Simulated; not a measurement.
# TaRu: the spin part of the Knight shift

Aim: the contact shift that conduction electrons give to the nuclei of TaRu, and how far it is converged.

Method: DFT, PBE, plane-wave PAW, default files (PAW set soft_2), collinear spin, scalar-relativistic.

## (1) Starting point

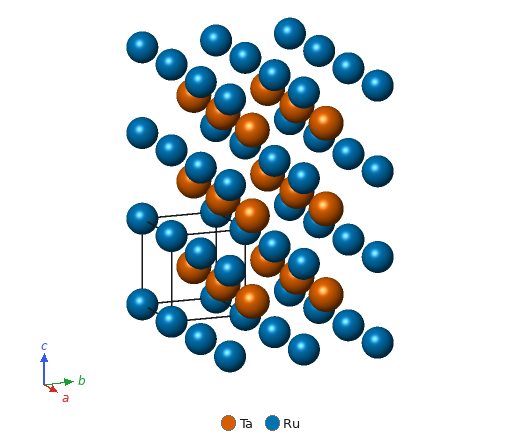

The cell as given, slightly off an axis (tantalum orange, ruthenium blue). 3×2×3 cells are drawn. Some periodic images of atoms are drawn too.

The cell is an entry of the Crystallography Open Database; it need not be the form that is stable at ambient conditions.

## (2) Applying a field to the spins

A field acting on the spins alone polarises the electrons at the Fermi level, and through exchange the cores. The spin density that this leaves at a nucleus gives the contact field (2μ₀/3) μB ρ_s, and its ratio to B is the isotropic contact shift K; the spin-dipolar anisotropy is not included. The field, 300 T, is far above laboratory fields so that the moment stands clear of numerical noise; it splits the spins by 35 meV, against a smearing of 100 meV. The net moment comes from states near the Fermi level, so the mesh must be dense.

input.yaml reads:

```yaml
crystal:
  lattice:
    - [3.053, 0.0, 0.0]
    - [0.0, 3.053, 0.0]
    - [0.0, 0.0, 3.389]
  atoms:
    - { symbol: Ta, position: [0.5, 0.5, 0.5] }
    - { symbol: Ru, position: [0.0, 0.0, 0.0] }
kpoints:
  mp_grid: { grid: [18, 18, 16] }
scf:
  lower_state_search: "off"
  occupations: { method: fermi_dirac, width: 0.1 }
  convergence: { dr2_threshold: 1.0e-10 }
hamiltonian:
  xc: pbe
output:
  efg:
    contact_densities: true
    quadrupole_moments_barn: { Ta: 3.17, Ru: 0.079 }
  forces: false
  dos: { de: 0.02 }
  write_density: true
  write_potential: true
  elf: true
  volumetric_format: npy
magnetization:
  spin_polarized: true
  magnetic_field: 300
```

The run is started by

```console
$ dft run input.yaml --threads 4 --pin off --max-ram 8192MiB --backend cpu --events-out ev --progress --plain --runs-dir out
```

Numbers of over 12 decimals in the logs are rounded to 6 here.

What it wrote:

```text
[a pick of lines, long numbers rounded; other set-up, energy and force rows are left out]
Functional definition: PBE
Basis set: ecut = 420 eV, 643 PW (Γ)
Symmetry: 16 space group operations
k-points: 495 of 5184
SCF iter   1: F=—  HF=-15815.405353 eV  |F-HF|=—  |Δ(HF+E_count)|=         —  Δρ=1.21e-1 (↑1.20e-1 ↓1.21e-1)  dr2=3.07e1  dr2_m=1.79e-4  M=0.036 μB ∫|m|=0.036 μB  β_m=1.00  ethr=3.10e-3  ⟨swp⟩=5.1  Hψ=100522  notcnv=0  defer=26
preconditioner: auto → none  [metal: Δε(μ)=0.003 eV  Ē_g=8.517 eV  σ=0.100 eV  W_gap=0.01  n_scr=6 (ndim 8)  ℏωp=23.8 eV  f_vac=0.000  D(μ)=2.05/eV (n_scr^D=18)  sad-step TF]
SCF iter   2: F=—  HF=-15809.823808 eV  |F-HF|=—  |Δ(HF+E_count)|=    5.58e0  Δρ=7.47e-2 (↑4.45e-2 ↓7.47e-2)  dr2=1.30e0  dr2_m=8.76e-1  M=2.459 μB ∫|m|=2.459 μB  ethr=3.10e-3  ⟨swp⟩=3.0  Hψ=53441  notcnv=0  defer=428
SCF iter   3: F=—  HF=-15811.429538 eV  |F-HF|=—  |Δ(HF+E_count)|=         —  Δρ=5.75e-2 (↑5.75e-2 ↓3.20e-2)  dr2=9.94e-1  dr2_m=3.85e-1  M=0.779 μB ∫|m|=0.779 μB  β_m=0.30  ethr=3.10e-3  ⟨swp⟩=1.1  Hψ=23752  notcnv=0  defer=455
SCF iter   4: F=—  HF=-15811.503611 eV  |F-HF|=—  |Δ(HF+E_count)|=   7.41e-2  Δρ=4.25e-2 (↑3.11e-2 ↓4.25e-2)  dr2=1.00e0  dr2_m=2.48e-1  M=0.617 μB ∫|m|=0.617 μB  β_m=0.30  ethr=3.10e-3  ⟨swp⟩=2.1  Hψ=33422  notcnv=0  defer=477
SCF iter   5: F=—  HF=-15811.475038 eV  |F-HF|=—  |Δ(HF+E_count)|=   2.86e-2  Δρ=3.04e-2 (↑3.04e-2 ↓1.97e-2)  dr2=1.90e-1  dr2_m=1.34e-1  M=0.564 μB ∫|m|=0.564 μB  β_m=0.30  ethr=3.10e-3  ⟨swp⟩=2.0  Hψ=35093  notcnv=0  defer=725
SCF iter   6: F=—  HF=-15811.504570 eV  |F-HF|=—  |Δ(HF+E_count)|=   2.95e-2  Δρ=1.86e-2 (↑1.66e-2 ↓1.86e-2)  dr2=8.86e-3  dr2_m=8.47e-2  M=0.475 μB ∫|m|=0.475 μB  β_m=0.30  ethr=6.54e-4  ⟨swp⟩=2.0  Hψ=33209  notcnv=0  defer=728
SCF iter   7: F=—  HF=-15811.532975 eV  |F-HF|=—  |Δ(HF+E_count)|=   2.84e-2  Δρ=1.42e-2 (↑1.42e-2 ↓1.35e-2)  dr2=4.53e-4  dr2_m=5.52e-2  M=0.400 μB ∫|m|=0.401 μB  β_m=0.30  ethr=3.06e-5  ⟨swp⟩=2.1  Hψ=35140  notcnv=0  defer=719
SCF iter   8: F=—  HF=-15811.550016 eV  |F-HF|=—  |Δ(HF+E_count)|=   1.70e-2  Δρ=1.16e-2 (↑1.10e-2 ↓1.16e-2)  dr2=9.53e-4  dr2_m=3.67e-2  M=0.338 μB ∫|m|=0.340 μB  β_m=0.57  ethr=1.56e-6  ⟨swp⟩=2.0  Hψ=35579  notcnv=0  defer=719
SCF iter   9: F=—  HF=-15811.620936 eV  |F-HF|=—  |Δ(HF+E_count)|=   7.09e-2  Δρ=1.43e-2 (↑1.43e-2 ↓1.08e-2)  dr2=3.47e-1  dr2_m=2.81e-3  M=0.154 μB ∫|m|=0.156 μB  β_m=0.18  ethr=1.56e-6  ⟨swp⟩=3.0  Hψ=53104  notcnv=0  defer=719  recentre
SCF iter  10: F=—  HF=-15811.573413 eV  |F-HF|=—  |Δ(HF+E_count)|=   4.75e-2  Δρ=6.28e-3 (↑6.26e-3 ↓6.28e-3)  dr2=3.69e-5  dr2_m=1.13e-2  M=0.217 μB ∫|m|=0.219 μB  β_m=0.47  ethr=1.56e-6  ⟨swp⟩=3.0  Hψ=55804  notcnv=0  defer=631
SCF iter  11: F=—  HF=-15811.584420 eV  |F-HF|=—  |Δ(HF+E_count)|=   1.10e-2  Δρ=8.01e-4 (↑8.01e-4 ↓5.47e-4)  dr2=4.48e-5  dr2_m=1.21e-4  M=0.063 μB ∫|m|=0.063 μB  β_m=0.74  ethr=1.27e-7  ⟨swp⟩=3.0  Hψ=53554  notcnv=0  defer=615
SCF iter  12: F=—  HF=-15811.584422 eV  |F-HF|=—  |Δ(HF+E_count)|=         —  Δρ=8.01e-4 (↑8.01e-4 ↓7.65e-4)  dr2=1.60e-5  dr2_m=1.70e-4  M=0.034 μB ∫|m|=0.034 μB  β_m=0.74  ethr=1.27e-7  ⟨swp⟩=5.0  Hψ=74132  notcnv=0  defer=500
SCF iter  13: F=—  HF=-15811.584539 eV  |F-HF|=—  |Δ(HF+E_count)|=   1.18e-4  Δρ=4.64e-4 (↑4.07e-4 ↓4.64e-4)  dr2=8.00e-6  dr2_m=5.37e-5  M=0.043 μB ∫|m|=0.043 μB  β_m=0.87  ethr=5.52e-8  ⟨swp⟩=2.0  Hψ=43642  notcnv=0  defer=500
SCF iter  14: F=—  HF=-15811.584679 eV  |F-HF|=—  |Δ(HF+E_count)|=   1.40e-4  Δρ=6.27e-4 (↑6.27e-4 ↓5.13e-4)  dr2=7.01e-4  dr2_m=3.48e-6  M=0.052 μB ∫|m|=0.052 μB  β_m=0.54  ethr=2.76e-8  ⟨swp⟩=2.5  Hψ=38032  notcnv=0  defer=500  recentre
SCF iter  15: F=—  HF=-15811.584602 eV  |F-HF|=—  |Δ(HF+E_count)|=   7.71e-5  Δρ=2.27e-4 (↑1.42e-4 ↓2.27e-4)  dr2=6.22e-5  dr2_m=2.60e-6  M=0.052 μB ∫|m|=0.052 μB  β_m=0.46  ethr=2.76e-8  ⟨swp⟩=2.6  Hψ=38098  notcnv=0  defer=500
SCF iter  16: F=—  HF=-15811.584598 eV  |F-HF|=—  |Δ(HF+E_count)|=   4.79e-6  Δρ=3.40e-5 (↑3.20e-5 ↓3.40e-5)  dr2=1.66e-8  dr2_m=3.11e-7  M=0.055 μB ∫|m|=0.055 μB  β_m=0.71  ethr=2.76e-8  ⟨swp⟩=2.1  Hψ=31259  notcnv=0  defer=500
SCF iter  17: F=—  HF=-15811.584598 eV  |F-HF|=—  |Δ(HF+E_count)|=   8.07e-7  Δρ=8.32e-6 (↑8.32e-6 ↓7.52e-6)  dr2=2.64e-9  dr2_m=1.78e-8  M=0.055 μB ∫|m|=0.055 μB  β_m=0.77  ethr=5.72e-11  ⟨swp⟩=3.1  Hψ=46819  notcnv=0  defer=500
SCF iter  18: F=—  HF=-15811.584598 eV  |F-HF|=—  |Δ(HF+E_count)|=   2.37e-8  Δρ=2.69e-6 (↑2.64e-6 ↓2.69e-6)  dr2=1.95e-11  dr2_m=2.05e-9  M=0.055 μB ∫|m|=0.055 μB  β_m=0.88  ethr=1.00e-12  ⟨swp⟩=4.1  Hψ=85413  notcnv=0
SCF iter  19: F=-15811.584598 eV  HF=-15811.584598 eV  |F-HF|=3.64e-12  |Δ(HF+E_count)|=   4.01e-9  Δρ=3.53e-7 (↑2.91e-7 ↓3.53e-7)  dr2=2.09e-11  dr2_m=2.65e-11  M=0.055 μB ∫|m|=0.055 μB  β_m=0.94  ethr=1.00e-12  ⟨swp⟩=3.0  Hψ=54850  notcnv=0
SCF iter  20: F=-15811.584598 eV  HF=-15811.584598 eV  |F-HF|=7.28e-12  |Δ(HF+E_count)|=  2.91e-11  Δρ=1.02e-7 (↑1.02e-7 ↓8.20e-8)  dr2=1.07e-11  dr2_m=8.65e-13  M=0.055 μB ∫|m|=0.055 μB  ethr=1.00e-12  ⟨swp⟩=1.0  Hψ=51710  notcnv=0
SCF converged after 20 iterations
Magnetization: 0.0550 μB (14.5275 up, 14.4725 down)
Absolute magnetization: 0.0550 μB (∫|ρ↑−ρ↓|, with the PAW one-centre terms)
Per-site moments (μB) at R_I (Å): [(0.018946, 1.132065), (0.024184, 1.132065)]
Free energy (F): -15811.584598 eV
Fermi energy:    21.458937 eV
--- PAW observables at the nuclei: V_zz in 10²¹ V/m², potentials from the cell's mean, atoms counted from 1 ---
  atom   1  Ta V_zz =    +1.782280   η = 0.0000   by run symmetry: allowed   C_q = +136.6122 MHz
            electrostatic potential = -14501.443009 V   contact ρ = 8154577.191320 e/Å³   contact ρ_s (e/Å³): all electrons +0.044305, valence +0.056960
  atom   2  Ru V_zz =    +1.904976   η = 0.0000   by run symmetry: allowed   C_q = +3.6389 MHz
            electrostatic potential = -6805.688712 V   contact ρ = 719496.651470 e/Å³   contact ρ_s (e/Å³): all electrons +0.087740, valence +0.206108
--- Band table (eV; the first three rows and the last of 990) ---
  k-point 0 ↑: bands = ["-51.5142", "-46.9494", "-21.5193", "-21.4719", "-21.4719", "-13.3816", "-13.2441", "-13.2441", "12.7703", "15.5750", "15.7963", "19.0646", "19.0646", "19.9146", "21.8764", "23.2161", "25.7671", "25.8689", "25.8689", "27.9248", "30.7409", "30.7409"]
  k-point 1 ↑: bands = ["-51.5140", "-46.9494", "-21.5206", "-21.4715", "-21.4715", "-13.3893", "-13.2445", "-13.2445", "12.8463", "15.6274", "15.8339", "19.0758", "19.0758", "19.9354", "21.7847", "23.2060", "25.6420", "25.6420", "25.7220", "27.6974", "31.0515", "31.0515"]
  k-point 2 ↑: bands = ["-51.5134", "-46.9492", "-21.5242", "-21.4702", "-21.4702", "-13.4110", "-13.2458", "-13.2458", "13.0706", "15.7785", "15.9461", "19.1104", "19.1104", "19.9963", "21.5230", "23.1656", "25.0931", "25.0931", "25.5929", "27.1067", "31.8495", "31.8495"]
  k-point 494 ↓: bands = ["-51.4330", "-46.8599", "-21.5528", "-21.5528", "-21.4702", "-13.6031", "-13.6031", "-13.4406", "17.6157", "18.0524", "18.0524", "18.2749", "18.9243", "18.9243", "21.1406", "21.7876", "25.2547", "26.6487", "29.0905", "30.1438", "31.0209", "31.0209"]
```

Wall time 17 s (4 threads of AMD EPYC 7B13 (Zen 3), shared host); peak memory 0.82 GiB.

The moment is 0.0550 μB a cell, a spin susceptibility of 51.2 × 10⁻⁶ emu per mole of atoms. With 7.769 T for 1 e/Å³:

```tsv
site	nucleus	contact shift (ppm)	from valence states	rest (mostly cores)
Ta	181Ta	1150	1480	-328
Ru	99Ru	2270	5340	-3070
```

The split depends on the files: semicore shells that they treat as valence count in the first part.

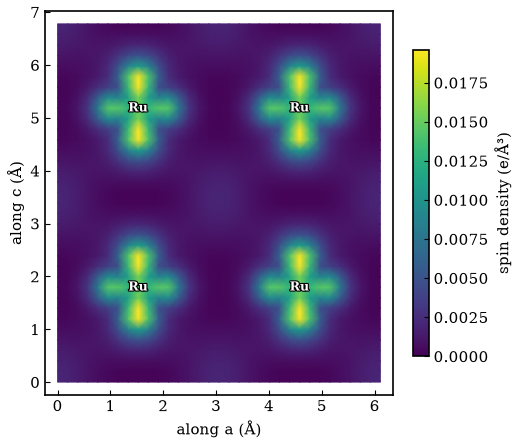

Spin density in the ac plane at fractional y = 0.000, with atoms of Ru within 0.2 Å of it. The map starts off the cell's origin, so that atoms lie inside it.

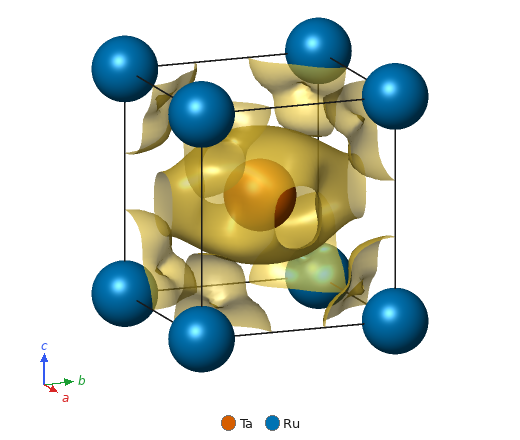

Surface of spin density = 0.0015 e/Å³, which holds about 70 % of the integral of its size.

## (3) Is the response linear?

The shift is a ratio that holds only while the moment grows in step with the field, so the field is doubled.

input.yaml, as its differences from that of step 2:

```diff
@@ -21,9 +21,4 @@
   forces: false
-  dos: { de: 0.02 }
-  write_density: true
-  write_potential: true
-  elf: true
-  volumetric_format: npy
 magnetization:
   spin_polarized: true
-  magnetic_field: 300
+  magnetic_field: 600
```

What it wrote:

```text
[a pick of lines, long numbers rounded; other set-up, energy and force rows are left out]
[...]
Basis set: ecut = 420 eV, 643 PW (Γ)
Symmetry: 16 space group operations
k-points: 495 of 5184
[...]
SCF converged after 19 iterations
Magnetization: 0.1098 μB (14.5549 up, 14.4451 down)
Absolute magnetization: 0.1098 μB (∫|ρ↑−ρ↓|, with the PAW one-centre terms)
Per-site moments (μB) at R_I (Å): [(0.037806, 1.132065), (0.048377, 1.132065)]
Free energy (F): -15811.586030 eV
Fermi energy:    21.457937 eV
[...]
atom   1  Ta V_zz =    +1.799160   η = 0.0000   by run symmetry: allowed   C_q = +137.9061 MHz
[...]
atom   2  Ru V_zz =    +1.912117   η = 0.0000   by run symmetry: allowed   C_q = +3.6525 MHz
[...]
```

The job ended after 13 s (4 threads; peak memory 0.8 GiB; 45 s of CPU time).

The moment goes from 0.0550 to 0.110 μB, a factor of 2.00, and the shift of Ta from 1150 to 1140 ppm. The response is linear on all sites, to 3 % of the larger of shift and valence part or 3 ppm; the largest move is -12 ppm, on Ta.

## (4) Other settings

Each row names what differs in the settings from the first run, the PAW files staying the same unless named (PBE, default files (PAW set soft_2), mesh 18×18×16, fermi dirac smearing of 0.1 eV, cutoff 420 eV, 300 T). Shifts in ppm; times on 4 threads of AMD EPYC 7B13 (Zen 3), shared host.

```tsv
run	time	χ_s (10⁻⁶ emu/mol)	Ta	Ru
first run	17 s	51.2	1150	2270
mesh 6×6×6	2.5 s	48.4	1170	1860
r2SCAN, cutoff 500 eV	33 s	66.1	1430	1900
PBEsol	16 s	49.6	1170	2440
LDA	15 s	47.1	1270	2540
```

## (5) Summary of results

```
181Ta contact shift : 1150 ppm
99Ru contact shift  : 2270 ppm
spin susceptibility : 51.2 × 10⁻⁶ emu per mole of atoms
```

**Reading.** The spin part of the Knight shift is 1150 ppm on Ta and 2270 ppm on Ru in the first run. For its size, with shifts under 60 ppm counted as 60, Ru moves most with the settings. No row of the table has a finer mesh on this cell, so the value may still hold a sampling error; the coarser mesh 6×6×6 differs by -18 % on Ru. Another functional changes the shift of Ru by -16 % (r2SCAN, with its higher cutoff), +7 % (PBEsol) and +12 % (LDA). Over the rows of this table on the first cell the shift spans 1150 to 1430 ppm on Ta and 1860 to 2540 ppm on Ru. On Ru the cores give a negative part that offsets part of the valence part, as is usual where d states carry the induced moment. 2 further runs of this session (failed, refused or on trial settings) are not shown. The orbital shift is left out; on d- and f-block metals such as Ta and Ru it can be large. Spin-orbit coupling is missing.

[Logs are printed without paths, hosts, clocks, repeated set-up lines and the standing remarks that a program may print on its own settings, such as how far it seeks lower states.]

[Hosts, paths, dates, database ids (printed as entryN), source tags and the programs' standing remarks are cut or masked in the printed files.]
